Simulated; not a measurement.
# C (Fd-3m, 2 atoms in the cell): from the cell to its phonons, part 2 of 2

How does C (Fd-3m, 2 atoms in the cell) vibrate, and is this structure a minimum?

DFT PBE, scalar-relativistic, plane waves, PAW.

So far. Step 3 (Relaxing to small forces for the phonons): The forces vanish by symmetry and the pressure is 0.000 GPa, within the tolerances set. The cell now holds 5.69 Å³/atom. The relaxed cell has a = 3.572 Å (conventional setting).

## 4. Zone-centre response

The zone centre is the only wavevector solved here; it holds the modes that light can see, as far as symmetry allows. The response to a homogeneous field gives the Born charges and the dielectric tensor.

input.yaml reads:

```yaml
crystal:
  lattice:
    - [0.0, 1.7857733055, 1.7857733055]
    - [1.7857733055, 0.0, 1.7857733055]
    - [1.7857733055, 1.7857733055, 0.0]
  atoms:
    - { symbol: C, position: [0.0, 0.0, 0.0] }
    - { symbol: C, position: [0.25, 0.25, 0.25] }
kpoints:
  mp_grid: { grid: [10, 10, 10] }
hamiltonian:
  xc: pbe
scf:
  occupations: { method: fixed }
output:
  eigenvalues: true
phonons:
  method: dfpt
  dielectric: true
  rigid_motions: translations
```

The run is started by

```
dft run input.yaml --threads 4 --pin off --max-ram 8192MiB --backend cpu --events-out ev --progress --plain --runs-dir out
```

Numbers of over 12 decimals in the logs are rounded to 6 here.

Output:

```text
[...]
Crystal: 2 atoms, lattice volume = 11.390 Å³
Basis set: ecut = 420 eV, 229 PW (Γ), exchange–correlation on 40×40×40 points (8 copies of the dense FFT grid, shifted against one another)
Bands: 8, of which v1, the nominal top of the filled ones, is band 4 counted from 1 (3 counted from 0)
Symmetry: 48 space group operations
k-points: 171 of 1000 (irreducible under 4 space group operations, time reversal used)
[...]
SCF iter   1: F=—  HF=-501.615523 eV  |F-HF|=—  |Δ(HF+E_count)|=         —  Δρ=1.81e-3  dr2=1.13e-4  ethr=1.77e-3  ⟨swp⟩=3.9  Hψ=8143  notcnv=0  defer=261
[...]
SCF iter   6: F=-501.615613 eV  HF=-501.615613 eV  |F-HF|=3.17e-11  |Δ(HF+E_count)|=  8.47e-10  Δρ=1.06e-6  dr2=8.42e-11  ethr=1.25e-12  ⟨swp⟩=5.5  Hψ=8314  notcnv=0
SCF 1 converged in 6 iterations: F = -501.615613 eV  dr2 = 8.42e-11
[...]
NSCF: frozen V_eff on 2 k-points
DFPT response loops at Γ: preconditioner auto → none (the input reference at scf.mixing.eps_inf says where Resta's filter doesn't serve); β = 0.50; Broyden in place of MSR1
── the response to a field inside a basis, on 10×10×10 k-points: an SCF that follows is theirs, and a resumed run solves both again ──
Bands: 5, of which v1, the nominal top of the filled ones, is band 4 counted from 1 (3 counted from 0)
k-points: 110 of 1000 (irreducible under 12 space group operations)
[...]
Eigensolver: Dense (110 Hₖ)
SCF iter   1: F=—  HF=-501.620152 eV  |F-HF|=—  |Δ(HF+E_count)|=         —  Δρ=7.91e-4  dr2=1.04e-5  ethr=1.00e-1
[...]
SCF iter   3: F=-501.620165 eV  HF=-501.620165 eV  |F-HF|=1.57e-8  |Δ(HF+E_count)|=   3.69e-6  Δρ=2.32e-5  dr2=9.31e-9  ethr=2.93e-8
SCF 1 converged in 3 iterations: F = -501.620165 eV  dr2 = 9.31e-9
[...]
SCF converged after 6 iterations
Free energy (F): -501.615613 eV
[...]
Internal energy: -501.615613 eV  (E = F + TS)
E sigma→0 (E₀):  -501.615613 eV
Fermi energy:    13.243893 eV
[...]
--- Band table (eV; the first three rows and the last of 171) ---
[...]
--- Phonons (Γ-DFPT): 1 representative perturbation + reference, on 171 of 1000 k-points (Σ response iterations 3) ---
  k mesh reduced under 4 symmetry operations, with k and −k counted as one. Each operation leaves every solved perturbation unchanged. A smaller set is not considered because the run solves the response to a homogeneous field
  ASR residual: 2.630e-4 → 0.000e0 eV/Å²; symmetrization residual: 6.395e-14 eV/Å²
  ASR residual per site (eV/Å²): 2.63e-4 2.63e-4
  Γ frequencies (cm⁻¹): 0.00 0.00 0.00 1289.98 1289.98 1289.98
  ε∞ (high-frequency dielectric tensor):
        5.850341     0.000000    -0.000000
        0.000000     5.850341    -0.000000
       -0.000000    -0.000000     5.850341
  ε⁰ (static dielectric tensor: ions relaxed, cell fixed):
        5.850341    -0.000000    -0.000000
       -0.000000     5.850341    -0.000000
       -0.000000    -0.000000     5.850341
  ε⁰ − ε∞ (ionic part):
        0.000000    -0.000000    -0.000000
       -0.000000     0.000000     0.000000
       -0.000000     0.000000     0.000000
  softest optical mode at Γ: 1289.98 cm⁻¹; the repairs (sum rule, projections) moved no ω² at Γ by more than (2.44 cm⁻¹)²
  Born effective charges Z* (e; rows j = field, columns β = displacement):
    site 0:
         0.00000    0.00000    0.00000
        -0.00000    0.00000   -0.00000
        -0.00000   -0.00000    0.00000
    site 1:
         0.00000   -0.00000   -0.00000
         0.00000    0.00000    0.00000
         0.00000    0.00000    0.00000
  Z* charge neutrality: 6.478e-4 e pre-enforcement
  solved inside a basis spanned on kpoints, on 10×10×10 k-points, its susceptibility summed on 14×14×14: ε∞ is read to err by 1.6e-2, Z* by 4.5e-3 e (field_mesh: kpoints solves on kpoints)
  optical modes at Γ without the LO–TO term, one row a degenerate level:
      ω (cm⁻¹)  modes    IR ((D/Å)²/amu)
       1289.98      3             0.0000
  optical modes at Γ + LO–TO along q̂ = [1.0000, 0.0000, 0.0000]:
      ω (cm⁻¹)  modes    IR ((D/Å)²/amu)
       1289.98      3             0.0000
  optical modes at Γ + LO–TO along q̂ = [0.0000, 1.0000, 0.0000]:
      ω (cm⁻¹)  modes    IR ((D/Å)²/amu)
       1289.98      3             0.0000
  optical modes at Γ + LO–TO along q̂ = [0.0000, 0.0000, 1.0000]:
      ω (cm⁻¹)  modes    IR ((D/Å)²/amu)
       1289.98      3             0.0000
```

Run time: 9.8 s. Hardware: 4 threads of Intel Xeon at 2.50GHz (Skylake/Cascade Lake), shared host; peak memory 0.41 GiB.

In the SCF lines HF is the Harris–Foulkes energy and dr2 the Hartree energy of the density residual, in eV; the loop may stop once dr2 is under the threshold and the program's other checks hold. Hψ counts applications of the Hamiltonian.

This step gave:

| Property | Result |
| --- | --- |
| sum-rule residual before enforcement | 2.63e-4 eV/Å² |
| miss of the charge sum rule | 6.48e-4 e |
| estimated error of the dielectric tensor | 0.01631 |
| estimated error of the Born charges | 0.004486 e |
| point group | m-3m |
| highest optical mode at the zone centre (no LO-TO term) | 1290 cm⁻¹ |
| lowest optical zone-centre mode | 1290 cm⁻¹ |
| mean high-frequency dielectric constant | 5.850 |
| largest Born charge (third of the trace) | 0 e |
| mean static dielectric constant | 5.850 |
| top of the zone-centre spectrum with the field | 1290 cm⁻¹ |

Patterns of degenerate modes are one choice out of their space. Modes at Γ:

| mode | frequency (cm⁻¹) | symmetry |
| --- | --- | --- |
| 1 | 0.0 | acoustic |
| 2 | 0.0 | acoustic |
| 3 | 0.0 | acoustic |
| 4 | 1290.0 | T2g |
| 5 | 1290.0 | T2g |
| 6 | 1290.0 | T2g |

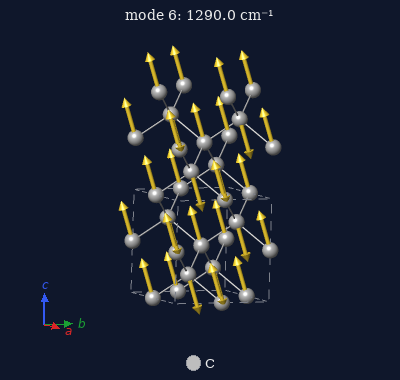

Displacement patterns of mode 6 at Γ; arrows are exaggerated. 1×1×2 conventional cells are drawn. Some periodic images of atoms are drawn too.

Optical modes at the zone centre, without and with the macroscopic field of the longitudinal modes; each column is sorted by frequency, so a row need not hold one and the same mode. Modes with and without the field, by row:

```
rank among optical modes  no field (cm⁻¹)  q along (1, 0, 0) (cm⁻¹)
                       1             1290                      1290
                       2             1290                      1290
                       3             1290                      1290
```

The Born charge (rows field, columns displacement) vanishes on all sites.

High-frequency dielectric tensor:

```
5.85 0.00 0.00
0.00 5.85 0.00
0.00 0.00 5.85
```

Static dielectric tensor (ions relaxed, fixed cell):

```
5.85 0.00 0.00
0.00 5.85 0.00
0.00 0.00 5.85
```

Before it was imposed, the acoustic sum rule was missed by 2.6e-4 eV/Å² and the charge sum rule by 6.5e-4 e. Small misses are needed for a sound result but don't prove that mesh and cutoff are converged. The lowest optical mode is real, 1290 cm⁻¹.

## 5. What came out

```yaml
space_group_after_relaxation_within_0p01_a: Fd-3m
volume_per_atom: 5.69 Å³
gap_on_the_k_mesh: 4.17 eV
highest_optical_mode_at_the_zone_centre_no_lo_to_term: 1290 cm⁻¹
top_of_the_zone_centre_spectrum_with_the_field: 1290 cm⁻¹
lowest_optical_zone_centre_mode: 1290 cm⁻¹
mean_high_frequency_dielectric_constant: 5.85
mean_static_dielectric_constant: 5.85
largest_born_charge_third_of_the_trace: 0 e
imaginary_modes_at_gamma_the_only_wavevector_solved: none
```

What this shows: The structure is stable against zone-centre distortions, since no mode there is imaginary; other wavevectors were not solved, so zone-boundary instabilities are untested. The optical modes at Γ form one degenerate level at 1290 cm⁻¹. No dispersion was computed. No mode is infrared active. The macroscopic field leaves the top of the zone-centre spectrum where it is. Lattice motion adds next to nothing to the dielectric constant. These are harmonic frequencies at zero temperature: anharmonic shifts, linewidths and thermal expansion are left out.

Computed beside measured:

| quantity | measured | PBE, PAW |
| --- | --- | --- |
| lattice constant a (Å) | 3.5669 | 3.572 (+0.1 %) |
| Raman mode, first-order diamond Raman … (cm⁻¹) | 1332.9 | 1290 (-3.2 %) |

Measured values from arxiv:1902.02958 (2019) and pmc:7655941 (2020).

Verdict: The lattice constant a is off by +0.1 %: good agreement. The Raman mode is off by -3.2 %: fair agreement. The grades are ours: good and fair within 0.7 and 1.5 % for the lattice constant a and 3 and 7 % for the Raman mode. 1 further measured lines are left out: they lack a usable label, or no computed mode of their label or degeneracy could be paired (by label, or within 15 % without labels). For lattice constants and Raman mode the calculation has a static lattice, without zero-point motion or thermal expansion.

[Logs are printed without paths, hosts, clocks, repeated set-up lines and the standing remarks that a program may print on its own settings, such as how far it seeks lower states.]

[Hosts, paths, dates, database ids (printed as entryN), source tags and the programs' standing remarks are cut or masked in the printed files.]
